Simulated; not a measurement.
# Nb on the Y site in YF₃: how the atoms around it move

Nb on the Y site in YF₃, a crystal with space group Pnma: neutral, in a supercell of 64 atoms. The atoms were relaxed with PBEsol.

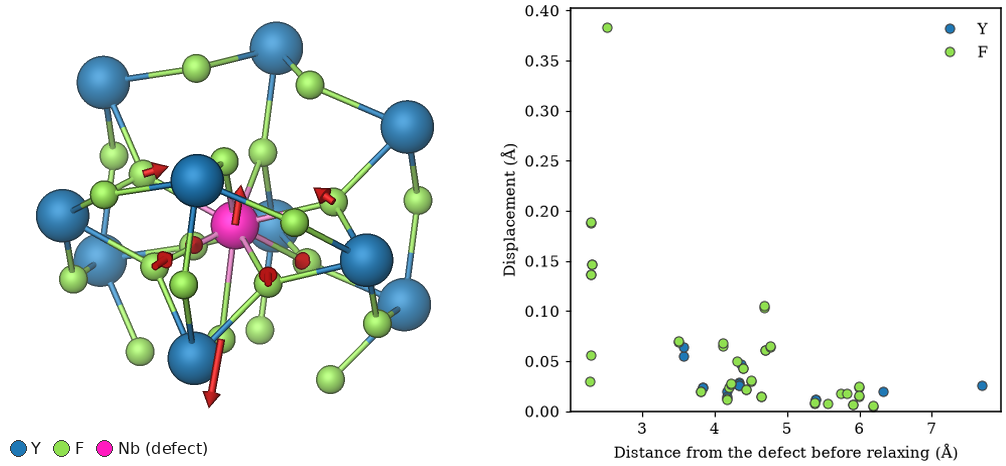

Left: the surroundings of the defect before relaxing, with arrows 4 times as long as the displacements. Right: how far each other atom moves.

The nearest neighbours of the Nb atom are nine F. Some of them move toward it and others away: F from 2.28–2.50 Å to 2.12–3.10 Å. Nb itself leaves the site's centre by 0.22 Å. The largest displacement of another atom is 0.38 Å; beyond 4.4 Å, half the shortest distance between a defect and its periodic image, no atom moves by more than 0.11 Å.

Cost of the run (relaxation of atoms, PBEsol, Y15NbF48, 64 atoms, k-mesh 1×1×1, cutoff 420 eV): 93 s of wall time on 4 threads of Arm Neoverse V2, shared host.
